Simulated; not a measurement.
**Molecular dynamics of C₃H₈Cl₃HfN (part 1 of 4)**

C₃H₈Cl₃HfN, computed with RKS PBE-d4/def2-SVP.

The geometry comes from this level: PBE0-D4/def2-TZVP. Figures and captions count atoms from 1; the log counts them from 0 in places.

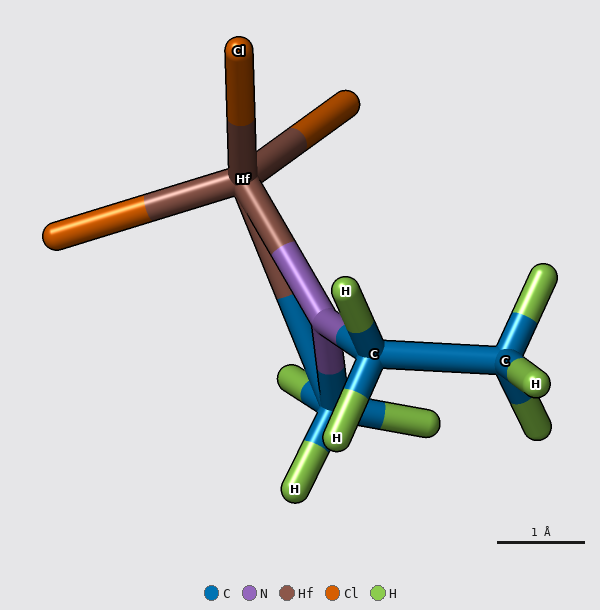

**Figure 1.** The starting structure (stick view, seen at a tilt). Sticks mark near contacts.

The input:
```yaml
crystal:
  periodic: [false, false, false]
  atoms:
    - {symbol: C, position_ang: [1.850507, -1.015230, -0.002951]}
    - {symbol: C, position_ang: [1.084644, 0.163911, 0.573961]}
    - {symbol: N, position_ang: [-0.298502, 0.233646, 0.139779]}
    - {symbol: C, position_ang: [-1.162484, -0.806233, 0.665788]}
    - {symbol: Hf, position_ang: [-1.250046, 1.524131, -1.026335]}
    - {symbol: Cl, position_ang: [-2.935313, 2.514268, 0.279398]}
    - {symbol: Cl, position_ang: [0.324989, 3.076131, -1.794900]}
    - {symbol: Cl, position_ang: [-2.225494, 0.286831, -2.770202]}
    - {symbol: H, position_ang: [1.851691, -0.977725, -1.094537]}
    - {symbol: H, position_ang: [2.886744, -0.993578, 0.341639]}
    - {symbol: H, position_ang: [1.421003, -1.970371, 0.305255]}
    - {symbol: H, position_ang: [1.110046, 0.123045, 1.672132]}
    - {symbol: H, position_ang: [1.582083, 1.093815, 0.285352]}
    - {symbol: H, position_ang: [-0.880224, -1.802055, 0.308611]}
    - {symbol: H, position_ang: [-1.156416, -0.805119, 1.762705]}
    - {symbol: H, position_ang: [-2.203218, -0.645468, 0.354294]}
basis:
  gaussian: {orbitals: def2-SVP}
hamiltonian: {xc: {name: PBE}, dispersion: d4}
md: {timestep: 1 fs, n_steps: 50, ensemble: nvt_nose_hoover, temperature: 1000, initial_velocities: maxwell_boltzmann, seed: 518}
```

Command:
```bash
dft run in.yaml --threads 4 --pin off --events-out ev --progress --plain --max-ram 66560MiB --backend cuda --devices 0, --max-vram 37GiB
```

Output:
```
Functional definition: PBE
  name "PBE"
  cite "Perdew, Burke & Ernzerhof, Phys. Rev. Lett. 77, 3865 (1996) doi:10.1103/PhysRevLett.77.3865"
  parent pbe
  parameter kappa = 0.804
  parameter beta = 0.06672455060314922
  exchange = pbe_x(kappa = kappa, mu = beta*pi^2/3)
  correlation = pbe_c(beta = beta)
2009 factors; their error is unknown
mean field evaluation 1: about -43563.1579 eV, gradient 7.6e1 eV
mean field evaluation 2: about -43437.1764 eV, gradient 2.3e2 eV
mean field evaluation 4: about -43575.5555 eV, gradient 3.0e1 eV
mean field evaluation 8: about -43577.6927 eV, gradient 2.2e-1 eV
mean field evaluation 16: about -43577.5537 eV, gradient 3.8e-3 eV
mean field -43577.55372943 eV, -1601.4455616296 hartree, gradient 5.4e-5 eV, S^2 0.000000; 0 other end points of the search recorded, 0 dependent functions left out
the calculation of the forces begins
reference -43577.55380803 eV, -1601.4455645181 hartree; 48, 48 occupied and 134, 134 virtual orbitals, 2009 factors
md step     0: t =     0.00 fs  T =  1000.0 K  F+E_penalty+E_count = -43578.04445196 eV  E_kin = 1.809640 eV  conserved = -43576.23481197 eV  (31 SCF iters)
these checks for a lower state are left out or cut short: starts, cluster_reference, orbital_swaps, neighbouring_geometries, increment
2009 factors; their error is unknown
mean field -43577.43835573 eV, -1601.4413217243 hartree, gradient 1.8e-5 eV, S^2 0.000000; 0 other end points of the search recorded, 0 dependent functions left out
the calculation of the forces begins
reference -43577.43843402 eV, -1601.4413246016 hartree; 48, 48 occupied and 134, 134 virtual orbitals, 2009 factors
md step     1: t =     1.00 fs  T =   943.3 K  F+E_penalty+E_count = -43577.92919570 eV  E_kin = 1.707037 eV  conserved = -43576.22216069 eV  (32 SCF iters, 5 dispersion substeps)
[... from here on the SCF iterations and repeated set-up lines of each step are left out, up to the last step ...]
md step     2: t =     2.00 fs  T =   812.4 K  F+E_penalty+E_count = -43577.67999238 eV  E_kin = 1.470219 eV  conserved = -43576.20979866 eV  (33 SCF iters, 5 dispersion substeps)
md step     3: t =     3.00 fs  T =   700.9 K  F+E_penalty+E_count = -43577.47626282 eV  E_kin = 1.268432 eV  conserved = -43576.20792510 eV  (32 SCF iters, 5 dispersion substeps)
md step     4: t =     4.00 fs  T =   635.8 K  F+E_penalty+E_count = -43577.35933494 eV  E_kin = 1.150526 eV  conserved = -43576.20903531 eV  (33 SCF iters, 5 dispersion substeps)
md step     5: t =     5.00 fs  T =   610.8 K  F+E_penalty+E_count = -43577.31459602 eV  E_kin = 1.105310 eV  conserved = -43576.20971755 eV  (33 SCF iters, 5 dispersion substeps)
md step     6: t =     6.00 fs  T =   614.4 K  F+E_penalty+E_count = -43577.32464021 eV  E_kin = 1.111908 eV  conserved = -43576.21345210 eV  (33 SCF iters, 5 dispersion substeps)
md step     7: t =     7.00 fs  T =   617.2 K  F+E_penalty+E_count = -43577.33473743 eV  E_kin = 1.116901 eV  conserved = -43576.21893098 eV  (33 SCF iters, 5 dispersion substeps)
md step     8: t =     8.00 fs  T =   592.3 K  F+E_penalty+E_count = -43577.28528217 eV  E_kin = 1.071866 eV  conserved = -43576.21496397 eV  (33 SCF iters, 5 dispersion substeps)
md step     9: t =     9.00 fs  T =   585.0 K  F+E_penalty+E_count = -43577.25913205 eV  E_kin = 1.058667 eV  conserved = -43576.20254139 eV  (33 SCF iters, 5 dispersion substeps)
md step    10: t =    10.00 fs  T =   668.8 K  F+E_penalty+E_count = -43577.41979166 eV  E_kin = 1.210238 eV  conserved = -43576.21228605 eV  (32 SCF iters, 5 dispersion substeps)
md step    11: t =    11.00 fs  T =   777.4 K  F+E_penalty+E_count = -43577.63256940 eV  E_kin = 1.406838 eV  conserved = -43576.22930594 eV  (33 SCF iters, 5 dispersion substeps)
md step    12: t =    12.00 fs  T =   793.7 K  F+E_penalty+E_count = -43577.65544997 eV  E_kin = 1.436398 eV  conserved = -43576.22360891 eV  (33 SCF iters, 5 dispersion substeps)
md step    13: t =    13.00 fs  T =   732.3 K  F+E_penalty+E_count = -43577.53320894 eV  E_kin = 1.325171 eV  conserved = -43576.21360905 eV  (33 SCF iters, 5 dispersion substeps)
md step    14: t =    14.00 fs  T =   659.5 K  F+E_penalty+E_count = -43577.39904519 eV  E_kin = 1.193499 eV  conserved = -43576.21211081 eV  (33 SCF iters, 5 dispersion substeps)
md step    15: t =    15.00 fs  T =   598.1 K  F+E_penalty+E_count = -43577.28615127 eV  E_kin = 1.082275 eV  conserved = -43576.21141638 eV  (33 SCF iters, 5 dispersion substeps)
md step    16: t =    16.00 fs  T =   556.1 K  F+E_penalty+E_count = -43577.20685832 eV  E_kin = 1.006332 eV  conserved = -43576.20904665 eV  (33 SCF iters, 5 dispersion substeps)
md step    17: t =    17.00 fs  T =   546.9 K  F+E_penalty+E_count = -43577.19031982 eV  E_kin = 0.989683 eV  conserved = -43576.21018469 eV  (33 SCF iters, 5 dispersion substeps)
md step    18: t =    18.00 fs  T =   558.7 K  F+E_penalty+E_count = -43577.21712115 eV  E_kin = 1.010966 eV  conserved = -43576.21682431 eV  (56 SCF iters, 5 dispersion substeps)
md step    19: t =    19.00 fs  T =   548.1 K  F+E_penalty+E_count = -43577.20050262 eV  E_kin = 0.991882 eV  conserved = -43576.22050357 eV  (33 SCF iters, 5 dispersion substeps)
md step    20: t =    20.00 fs  T =   507.8 K  F+E_penalty+E_count = -43577.11565336 eV  E_kin = 0.918968 eV  conserved = -43576.20981455 eV  (33 SCF iters, 5 dispersion substeps)
md step    21: t =    21.00 fs  T =   514.9 K  F+E_penalty+E_count = -43577.12255504 eV  E_kin = 0.931734 eV  conserved = -43576.20525072 eV  (33 SCF iters, 5 dispersion substeps)
md step    22: t =    22.00 fs  T =   589.7 K  F+E_penalty+E_count = -43577.27393477 eV  E_kin = 1.067104 eV  conserved = -43576.22276530 eV  (32 SCF iters, 5 dispersion substeps)
md step    23: t =    23.00 fs  T =   627.8 K  F+E_penalty+E_count = -43577.34326942 eV  E_kin = 1.136125 eV  conserved = -43576.22483026 eV  (33 SCF iters, 5 dispersion substeps)
md step    24: t =    24.00 fs  T =   596.0 K  F+E_penalty+E_count = -43577.27400536 eV  E_kin = 1.078593 eV  conserved = -43576.21494631 eV  (33 SCF iters, 5 dispersion substeps)
md step    25: t =    25.00 fs  T =   547.2 K  F+E_penalty+E_count = -43577.18213257 eV  E_kin = 0.990183 eV  conserved = -43576.21329718 eV  (33 SCF iters, 5 dispersion substeps)
md step    26: t =    26.00 fs  T =   502.3 K  F+E_penalty+E_count = -43577.09897153 eV  E_kin = 0.909020 eV  conserved = -43576.21305450 eV  (33 SCF iters, 5 dispersion substeps)
md step    27: t =    27.00 fs  T =   467.2 K  F+E_penalty+E_count = -43577.03011301 eV  E_kin = 0.845437 eV  conserved = -43576.20949177 eV  (33 SCF iters, 5 dispersion substeps)
md step    28: t =    28.00 fs  T =   463.4 K  F+E_penalty+E_count = -43577.02079578 eV  E_kin = 0.838664 eV  conserved = -43576.20868463 eV  (33 SCF iters, 5 dispersion substeps)
md step    29: t =    29.00 fs  T =   494.1 K  F+E_penalty+E_count = -43577.07978767 eV  E_kin = 0.894119 eV  conserved = -43576.21410719 eV  (33 SCF iters, 5 dispersion substeps)
md step    30: t =    30.00 fs  T =   522.6 K  F+E_penalty+E_count = -43577.13490133 eV  E_kin = 0.945761 eV  conserved = -43576.21967871 eV  (33 SCF iters, 5 dispersion substeps)
md step    31: t =    31.00 fs  T =   522.2 K  F+E_penalty+E_count = -43577.12683903 eV  E_kin = 0.944951 eV  conserved = -43576.21468048 eV  (33 SCF iters, 5 dispersion substeps)
md step    32: t =    32.00 fs  T =   535.1 K  F+E_penalty+E_count = -43577.14165329 eV  E_kin = 0.968411 eV  conserved = -43576.20841409 eV  (33 SCF iters, 5 dispersion substeps)
md step    33: t =    33.00 fs  T =   596.7 K  F+E_penalty+E_count = -43577.26111138 eV  E_kin = 1.079771 eV  conserved = -43576.21916030 eV  (33 SCF iters, 5 dispersion substeps)
md step    34: t =    34.00 fs  T =   650.2 K  F+E_penalty+E_count = -43577.35664684 eV  E_kin = 1.176638 eV  conserved = -43576.22084607 eV  (32 SCF iters, 5 dispersion substeps)
md step    35: t =    35.00 fs  T =   671.3 K  F+E_penalty+E_count = -43577.38597418 eV  E_kin = 1.214867 eV  conserved = -43576.21523469 eV  (33 SCF iters, 5 dispersion substeps)
md step    36: t =    36.00 fs  T =   678.1 K  F+E_penalty+E_count = -43577.39864719 eV  E_kin = 1.227152 eV  conserved = -43576.21907249 eV  (33 SCF iters, 5 dispersion substeps)
md step    37: t =    37.00 fs  T =   650.1 K  F+E_penalty+E_count = -43577.34374002 eV  E_kin = 1.176398 eV  conserved = -43576.21840211 eV  (32 SCF iters, 5 dispersion substeps)
md step    38: t =    38.00 fs  T =   589.5 K  F+E_penalty+E_count = -43577.22375597 eV  E_kin = 1.066777 eV  conserved = -43576.21137820 eV  (33 SCF iters, 5 dispersion substeps)
md step    39: t =    39.00 fs  T =   543.2 K  F+E_penalty+E_count = -43577.13265338 eV  E_kin = 0.982908 eV  conserved = -43576.20728829 eV  (33 SCF iters, 5 dispersion substeps)
md step    40: t =    40.00 fs  T =   541.0 K  F+E_penalty+E_count = -43577.12897613 eV  E_kin = 0.978946 eV  conserved = -43576.21068065 eV  (33 SCF iters, 5 dispersion substeps)
md step    41: t =    41.00 fs  T =   559.1 K  F+E_penalty+E_count = -43577.16595112 eV  E_kin = 1.011834 eV  conserved = -43576.21802084 eV  (33 SCF iters, 5 dispersion substeps)
md step    42: t =    42.00 fs  T =   551.2 K  F+E_penalty+E_count = -43577.14906518 eV  E_kin = 0.997521 eV  conserved = -43576.21883000 eV  (33 SCF iters, 5 dispersion substeps)
md step    43: t =    43.00 fs  T =   521.3 K  F+E_penalty+E_count = -43577.08367975 eV  E_kin = 0.943362 eV  conserved = -43576.21096793 eV  (33 SCF iters, 5 dispersion substeps)
md step    44: t =    44.00 fs  T =   521.1 K  F+E_penalty+E_count = -43577.08159629 eV  E_kin = 0.943054 eV  conserved = -43576.21256089 eV  (33 SCF iters, 5 dispersion substeps)
md step    45: t =    45.00 fs  T =   550.2 K  F+E_penalty+E_count = -43577.13528725 eV  E_kin = 0.995729 eV  conserved = -43576.21714239 eV  (33 SCF iters, 5 dispersion substeps)
md step    46: t =    46.00 fs  T =   582.9 K  F+E_penalty+E_count = -43577.18717351 eV  E_kin = 1.054782 eV  conserved = -43576.21384906 eV  (33 SCF iters, 5 dispersion substeps)
md step    47: t =    47.00 fs  T =   617.0 K  F+E_penalty+E_count = -43577.24964538 eV  E_kin = 1.116554 eV  conserved = -43576.21875337 eV  (33 SCF iters, 5 dispersion substeps)
md step    48: t =    48.00 fs  T =   617.5 K  F+E_penalty+E_count = -43577.24789749 eV  E_kin = 1.117534 eV  conserved = -43576.22044842 eV  (33 SCF iters, 5 dispersion substeps)
md step    49: t =    49.00 fs  T =   569.8 K  F+E_penalty+E_count = -43577.14928750 eV  E_kin = 1.031048 eV  conserved = -43576.21267240 eV  (33 SCF iters, 5 dispersion substeps)
these checks for a lower state are left out or cut short: starts, cluster_reference, orbital_swaps, neighbouring_geometries, increment
2009 factors; their error is unknown
mean field -43576.55996878 eV, -1601.4090415993 hartree, gradient 1.9e-5 eV, S^2 0.000000; 0 other end points of the search recorded, 0 dependent functions left out
the calculation of the forces begins
reference -43576.56004481 eV, -1601.4090443934 hartree; 48, 48 occupied and 134, 134 virtual orbitals, 2009 factors
2009 factors; their error is unknown
mean field evaluation 416: about -43576.7087 eV, gradient 3.3e-1 eV
mean field -43576.55996878 eV, -1601.4090415993 hartree, gradient 1.8e-5 eV, S^2 0.000000; 1 other end points of the search recorded, 0 dependent functions left out
the calculation of the forces begins
reference -43576.56004481 eV, -1601.4090443934 hartree; 48, 48 occupied and 134, 134 virtual orbitals, 2009 factors
md step    50: t =    50.00 fs  T =   524.0 K  F+E_penalty+E_count = -43577.05534027 eV  E_kin = 0.948273 eV  conserved = -43576.20560221 eV  (56 SCF iters, 5 dispersion substeps)
```

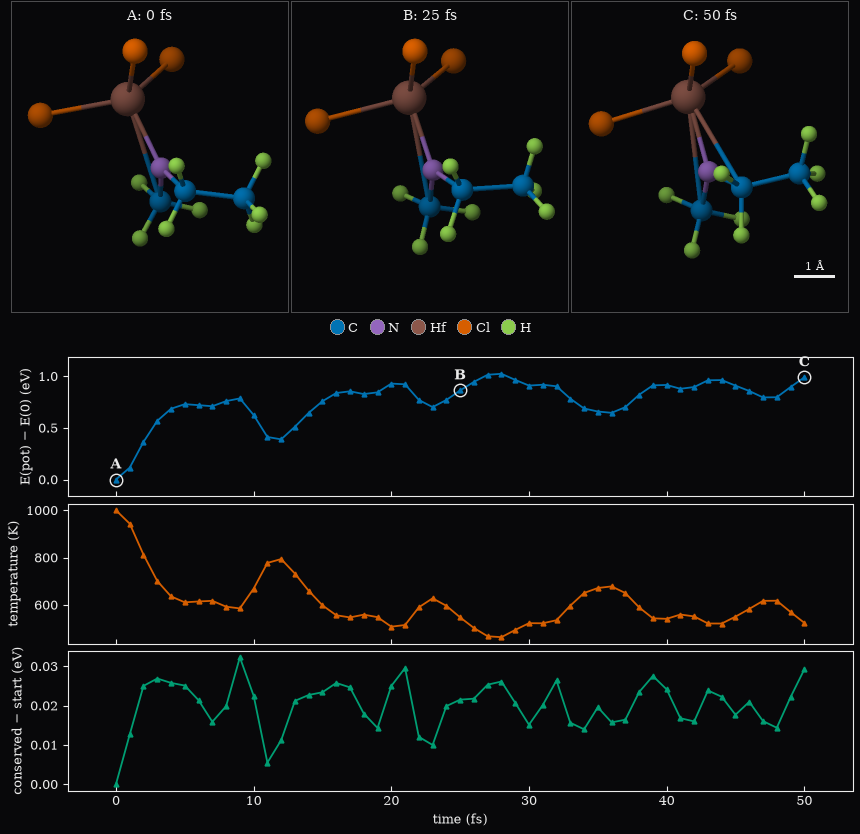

**Figure 2.** Frames of the molecular dynamics (ball-and-stick, seen at a tilt) above the curves, on which the letters mark them. The trajectory kept here has 51 frames over 50 fs. The temperature starts at 1000 K, ranges from 463 to 1000 K and averages 561 K over the second half. The potential energy ends 0.989 eV above its first value. The conserved quantity stays within 0.032 eV. After an unweighted best fit of the last frame on the first, the root-mean-square displacement is 0.53 Å, and H11 has moved furthest (1.10 Å).

```
Total energy: -43577.05541630 eV, -1601.4272489600 hartree
Atom 0 at     1.585770    -0.716219    -0.476462 Å, force     1.882146     0.463461    -0.866262 eV/Å
Atom 1 at     0.901133     0.172794     0.543072 Å, force     0.900077     0.099008     2.743613 eV/Å
Atom 2 at    -0.523420     0.351378     0.371585 Å, force     0.757639     0.353824    -0.644166 eV/Å
Atom 3 at    -1.336248    -0.557597     1.099059 Å, force    -1.561859    -1.556500     0.142763 eV/Å
Atom 4 at    -1.241465     1.525596    -1.077390 Å, force    -0.721640    -0.212207    -0.088924 eV/Å
Atom 5 at    -2.843767     2.410533     0.448742 Å, force    -0.113092     0.205203    -0.547448 eV/Å
Atom 6 at     0.441538     3.099998    -1.675455 Å, force    -0.159332    -0.271858     0.049034 eV/Å
Atom 7 at    -2.142113     0.079099    -2.872388 Å, force     0.416231     0.716394     0.880978 eV/Å
Atom 8 at     2.017562    -0.115625    -1.356870 Å, force    -0.660135    -0.549383     0.661042 eV/Å
Atom 9 at     2.504310    -1.077931     0.069644 Å, force    -0.361958    -0.249826    -0.641621 eV/Å
Atom 10 at     1.006990    -1.582512    -0.899734 Å, force     0.091943     0.456571     0.518090 eV/Å
Atom 11 at     1.097658    -0.390502     1.617239 Å, force    -0.637779     1.353912    -1.922803 eV/Å
Atom 12 at     1.385233     1.231405     0.692070 Å, force    -0.296858    -1.591727    -0.467313 eV/Å
Atom 13 at    -1.204357    -1.674321     0.690208 Å, force    -0.740724     1.742238     0.486727 eV/Å
Atom 14 at    -0.991938    -0.662547     2.182849 Å, force    -0.396586     0.442158    -0.615613 eV/Å
Atom 15 at    -2.436958    -0.117692     1.044210 Å, force     1.601927    -1.401268     0.311903 eV/Å
Dipole moment:     0.399599    -0.330117     0.348876 e Å
```

Trajectory as extended XYZ (Å, eV, eV/Å), 49 of the 51 frames kept, from step=0 to step=50:
```
16
Properties=species:S:1:pos:R:3:forces:R:3 step=0 time_fs=0.0 energy=-43578.04445 temperature=1000.0
C     1.8505   -1.0152   -0.0030   -0.0849   0.2160   0.1212
C     1.0846    0.1639    0.5740   -0.0661  -0.1923  -0.2413
N    -0.2985    0.2336    0.1398    0.0245  -0.0566   0.1101
C    -1.1625   -0.8062    0.6658    0.0974   0.2497  -0.1441
Hf   -1.2500    1.5241   -1.0263   -0.0858   0.2291  -0.1968
Cl   -2.9353    2.5143    0.2794   -0.2099   0.1051   0.2010
Cl    0.3250    3.0761   -1.7949    0.2196   0.1821  -0.0792
Cl   -2.2255    0.2868   -2.7702   -0.1173  -0.1957  -0.2134
H     1.8517   -0.9777   -1.0945    0.0136   0.0053  -0.5620
H     2.8867   -0.9936    0.3416    0.5252  -0.0164   0.1600
H     1.4210   -1.9704    0.3053   -0.2011  -0.5061   0.1447
H     1.1100    0.1230    1.6721    0.0274   0.0052   0.5622
H     1.5821    1.0938    0.2854    0.2510   0.4929  -0.1295
H    -0.8802   -1.8021    0.3086    0.1258  -0.5436  -0.1634
H    -1.1564   -0.8051    1.7627   -0.0193  -0.0305   0.5694
H    -2.2032   -0.6455    0.3543   -0.5000   0.0560  -0.1387
16
Properties=species:S:1:pos:R:3:forces:R:3 step=1 time_fs=1.0 energy=-43577.92920 temperature=943.3
C     1.8446   -0.9995   -0.0138   -0.4247  -0.2900   0.4678
C     1.0762    0.1653    0.5688    0.1505  -0.5985   1.6470
N    -0.2976    0.2300    0.1509   -0.1038   0.1400   0.0374
C    -1.1679   -0.8012    0.6739    1.3764  -0.9383   0.1834
Hf   -1.2505    1.5222   -1.0294    0.0612   0.3213   0.0307
Cl   -2.9362    2.5140    0.2867   -0.1317   0.0507   0.1225
Cl    0.3303    3.0801   -1.7935    0.1389   0.1029  -0.0505
Cl   -2.2211    0.2868   -2.7672   -0.1556  -0.2446  -0.2789
H     1.8436   -0.9802   -1.0945    0.0853   0.1679  -0.9830
H     2.8682   -1.0202    0.3482    0.7113   0.0286   0.2077
H     1.3782   -1.9447    0.2727   -0.1360  -0.5676   0.1878
H     1.1275    0.1205    1.7306   -0.0804   0.0569  -1.1604
H     1.5857    1.0693    0.2867    0.4272   1.1547  -0.2610
H    -0.8630   -1.8397    0.3130   -0.4588   0.6943   0.1699
H    -1.1651   -0.8220    1.7877    0.0174   0.0659   0.0466
H    -2.1689   -0.5707    0.3671   -1.4773  -0.1444  -0.3670
```

Time and hardware: the run behind this (16 atoms in its input) took 1.7 min (wall time) on one NVIDIA H100 GPU, with 4 threads of AMD EPYC 7R13. The host and GPU were shared with other jobs. The program was a development build.
